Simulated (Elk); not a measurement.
# Electronic density of states of Cu₂O

Cuprite (Cu₂O) (space group Pn3̄m, No. 224), with a = 4.260 Å. A PBE+U calculation with U = 6 eV on Cu d in Elk (6 × 6 × 6 k-points). Zero is the top of the valence band.

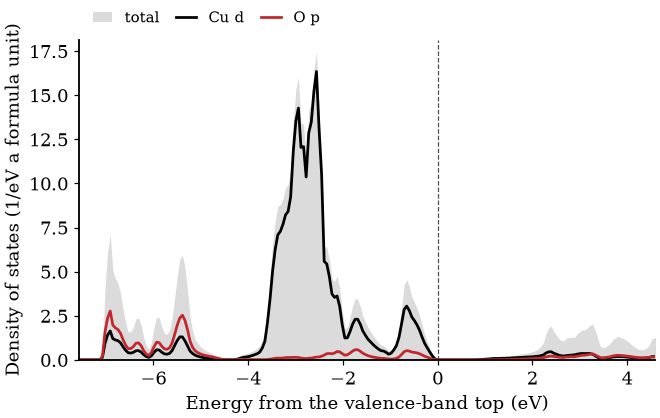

A gap of 0.93 eV parts the filled from the empty states on this mesh. From about −4.2 eV up to zero the filled states follow one another without a break and hold 20 electrons a formula unit; taken together they are mostly Cu d (about 85 %). The next group, from −7.1 to −4.6 eV, holds 6 electrons: a mix of O p (40 %) and Cu d (25 %). In the first eV above the gap the states are mainly Cu d (about 45 %). Gaps from PBE+U hang on the choice of U and are often still too small. Shares are parts of the total, and like the curves by orbital they count only what lies inside spheres round the atoms.

Measured cost: 29 s on 8 threads of Arm Neoverse V2, shared host (Elk, PBE+U, LAPW, Cu2O, 6 atoms, k-mesh 6×6×6).
